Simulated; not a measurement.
## A series of single points on Al$_{2}$O$_{3}$

System: Al$_{2}$O$_{3}$ (P1, 5 atoms in the cell).
Method: DFT LDA, scalar-relativistic, plane waves, PAW, PAW set soft_1, no spin polarisation.

The 5 runs differ only in the geometry, by a shift of atoms along one path in a fixed cell. The shift s is measured from run 3: Al1 moves along the Cartesian direction (−0.87, −0.50, 0.00), and Al2, O3, O4 and O5 with it in fixed proportion. The structure derives from a Materials Project entry.

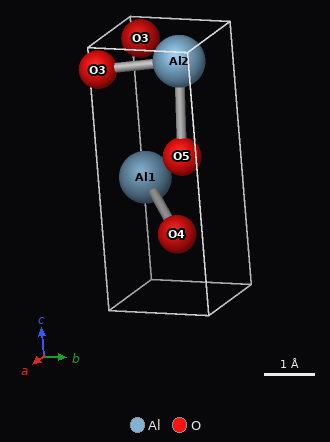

Figure 1. The structure of run 3 (ball-and-stick view of the cell of the calculation, set on other vectors, seen slightly off an axis; atoms are numbered from 1 in the order of the input).

## Input of run 3
```yaml
crystal:
  lattice:
    - [1.4941747454, 0.8626621915, 5.716794551]
    - [-1.4941747454, 0.8626621915, 5.716794551]
    - [0.0, -1.725324383, 5.716794551]
  atoms:
    - { symbol: Al, position: [0.8070154958, 0.7494586402, 0.8645723514] }
    - { symbol: Al, position: [0.3066487047, 0.3586385866, 0.2546588228] }
    - { symbol: O, position: [0.9718583437, 1.0206597515, 0.9230569359] }
    - { symbol: O, position: [0.4179022299, 0.4015314332, 0.4342730266] }
    - { symbol: O, position: [0.1935742059, 0.1705320262, 0.2166163856] }
basis:
  ecutwfc: 520.0
kpoints:
  mp_grid: { grid: [9, 9, 9] }
hamiltonian:
  xc: lda
  pseudopotentials: { kind: paw, paw: { folder: soft_1 } }
scf:
  occupations: { method: gaussian, width: 0.05 }
output:
  forces: true
  stress: true
  eigenvalues: true
```

Command:
```bash
dft run input.yaml --threads 1 --pin off --max-ram 2048MiB --backend cpu --events-out ev --progress --plain --runs-dir out
```

Lattice vectors (Å) and fractional positions of run 3:
```
   1.494175    0.862662    5.716795
  -1.494175    0.862662    5.716795
   0.000000   -1.725324    5.716795
Al  0.807015  0.749459  0.864572
Al  0.306649  0.358639  0.254659
O   0.971858  1.020660  0.923057
O   0.417902  0.401531  0.434273
O   0.193574  0.170532  0.216616
```

Run 4 differs from it as follows:
```diff
-    - { symbol: Al, position: [0.8070154958, 0.7494586402, 0.8645723514] }
-    - { symbol: Al, position: [0.3066487047, 0.3586385866, 0.2546588228] }
-    - { symbol: O, position: [0.9718583437, 1.0206597515, 0.9230569359] }
-    - { symbol: O, position: [0.4179022299, 0.4015314332, 0.4342730266] }
-    - { symbol: O, position: [0.1935742059, 0.1705320262, 0.2166163856] }
+    - { symbol: Al, position: [0.7737850298, 0.7660738733, 0.8811875844] }
+    - { symbol: Al, position: [0.336665077, 0.3436304004, 0.2396506367] }
+    - { symbol: O, position: [1.0000338496, 1.0065719985, 0.9089691829] }
+    - { symbol: O, position: [0.408450546, 0.4062572752, 0.4389988685] }
+    - { symbol: O, position: [0.1802707973, 0.1771837306, 0.2232680899] }
```

## Results, with one run withheld

| run | shift s of Al1 (Å) | free energy per atom, from the lowest run given (meV) | pressure (GPa) | gap on the mesh (eV) | force along the path (eV/Å) |
| --- | --- | --- | --- | --- | --- |
| 1 | −0.1720 | 33.00 | 2.02 | 4.15 | 2.159 |
| 2 | −0.0860 | 6.42 | 1.24 | 4.23 | 0.945 |
| 3 | 0.0000 | 0.00 | 1.08 | 4.24 | −0.184 |
| 4 | 0.0860 | ? | ? | ? | ? |
| 5 | 0.1720 | 41.44 | 2.32 | 4.11 | −2.159 |

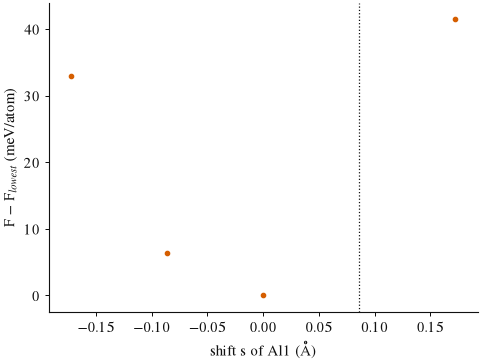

Figure 2. Free energy per atom of the runs given; the dotted line marks run 4.

What should run 4 give?

A quadratic polynomial in the coordinate, fitted to the 4 runs given, misses them by at most 0.45 meV per atom. With x = s + 0.0215, it reads F = −0.29381 − 29.318 x + 1267.6 x² (meV per atom). At run 4 it gives 11.20 meV per atom, and the run itself gives 12.22. The slope of the fit gives a force −dF/ds of −1.216 eV/Å along the path (summed over the atoms that move), and the printed forces give −1.221 eV/Å. The fit has its minimum at s = −0.0099 Å. So low a polynomial doesn't follow these energies more closely. The gap on the mesh lies between 4.11 eV (run 5) and 4.24 eV (run 3); run 4 has 4.20 eV. These are gaps of this functional on this mesh, which can miss the band edges; they aren't the measured gap.

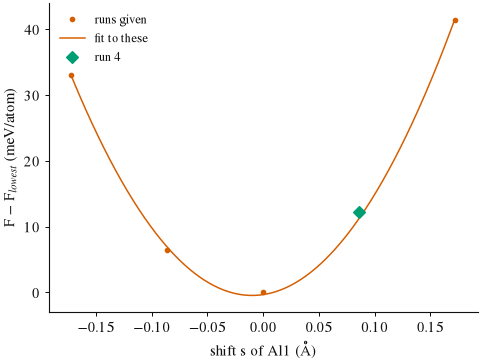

Figure 3. The fit and the withheld run.

## Output, shortened to warnings, some set-up lines, iterations and results (run 4)
```
Warning: [file] the record states the generating functional pbe (its physics header spells it `PBE`), which answers neither for hamiltonian.xc's functional nor for the lda family's — results may be inconsistent (PPs are generated against a specific XC)
Warning: [file] the record states the generating functional pbe (its physics header spells it `PBE`), which answers neither for hamiltonian.xc's functional nor for the lda family's — results may be inconsistent (PPs are generated against a specific XC)
Basis set: ecut = 520 eV, 1221 PW (Γ), FFT grids on a1−a3, a2−a3, a3
Symmetry: 1 space group operations
k-points: 365 of 729 (time reversal used)
Initial density: superposition of atomic densities (chi_scale 0.1, normalization cell, long waves kept (reshape's long-wave potential 0.01 eV rms))
[...]
SCF iter   1: F=—  HF=-2701.392428 eV  |F-HF|=—  |Δ(HF+E_count)|=         —  Δρ=1.29e-1  dr2=7.05e0  ethr=3.10e-3  ⟨swp⟩=6.1  Hψ=34897  notcnv=0
SCF iter   2: F=—  HF=-2699.234685 eV  |F-HF|=—  |Δ(HF+E_count)|=    2.16e0  Δρ=3.37e-2  dr2=2.99e-1  ethr=3.10e-3  ⟨swp⟩=2.9  Hψ=15565  notcnv=0  defer=365
SCF iter   3: F=—  HF=-2699.143340 eV  |F-HF|=—  |Δ(HF+E_count)|=   9.13e-2  Δρ=1.26e-2  dr2=4.07e-2  ethr=1.25e-3  ⟨swp⟩=2.0  Hψ=7231  notcnv=0  defer=365
SCF iter   4: F=—  HF=-2699.132184 eV  |F-HF|=—  |Δ(HF+E_count)|=   1.12e-2  Δρ=9.09e-4  dr2=2.38e-4  ethr=1.69e-4  ⟨swp⟩=2.9  Hψ=10243  notcnv=0  defer=365
SCF iter   5: F=—  HF=-2699.132121 eV  |F-HF|=—  |Δ(HF+E_count)|=   6.22e-5  Δρ=2.66e-4  dr2=1.42e-5  ethr=9.92e-7  ⟨swp⟩=2.0  Hψ=9686  notcnv=0
SCF iter   6: F=—  HF=-2699.132119 eV  |F-HF|=—  |Δ(HF+E_count)|=   2.81e-6  Δρ=5.12e-5  dr2=7.28e-7  ethr=5.93e-8  ⟨swp⟩=2.0  Hψ=8913  notcnv=0
SCF iter   7: F=-2699.132118 eV  HF=-2699.132118 eV  |F-HF|=2.44e-8  |Δ(HF+E_count)|=   2.11e-7  Δρ=1.14e-5  dr2=3.00e-8  ethr=4.17e-10  ⟨swp⟩=5.1  Hψ=28423  notcnv=0
SCF 1 converged in 7 iterations: F = -2699.132118 eV  dr2 = 3.00e-8
SCF converged after 7 iterations
Free energy (F): -2699.132118 eV
Harris-Foulkes:  -2699.132118 eV  (|F-HF|=2.44e-8)
Internal energy: -2699.132118 eV  (E = F + TS)
E sigma→0 (E₀):  -2699.132118 eV
Fermi energy:    9.869826 eV
--- Per-component energies (eV) ---
  E_band       = 16.525759
  E_kinetic    = 566.508424
  E_local      = -1018.529683  (includes V_loc(G=0)·N_el)
  E_nonlocal   = 184.540313
  E_hartree    = 382.754576
  E_xc         = -291.183232
  E_vxc        = -337.294852  (∫ρ·V_xc dr)
  E_paw        = -1348.454812  (= ΣΔE_a)
  E_vpaw       = -144.202843  (= ΣTr[D̂ρ^β])
  E_aug_tail   = 0.000667  (compensation charges beyond the density's cutoff)
  E_ewald      = -1175.170569
  E_core_change = 0.402198  (= ΣΔE_core)
  E_smearing   = -0.000000  (= −TS)
  E_closure    = 0.000000  (closes the sum)
  Σ components = -2699.132118   (vs F -2699.132118, Δ=0.00e0)
--- Forces (eV/Å), atoms counted from 1 ---
  atom   1  Al    -0.05895127     1.08651441     0.06696198
  atom   2  Al     0.05767212    -0.88709154     0.02877940
  atom   3  O      0.00726319    -0.67549527     0.03082468
  atom   4  O     -0.01925598     0.04296463    -0.15807518
  atom   5  O      0.01327307     0.43308781     0.03151604
  max |Σ_I F_I| component: 2.00e-5 eV/Å
--- Stress (GPa, compression-positive) ---
       -3.125762       0.238645       0.220930
        0.238645       4.535366       0.366783
        0.220930       0.366783       2.941104
  P = ⅓ Tr σ = 1.4502 GPa (14.502 kbar)
```

The program warns: the PAW datasets were made with another functional.

Run times: 5 timed runs behind this (LDA single point; inputs of 5 atoms) took 57 to 60 s of wall time each (median 58 s), on one thread of Arm Neoverse N1. The hosts were shared, so the times are rough. The program was a development build.
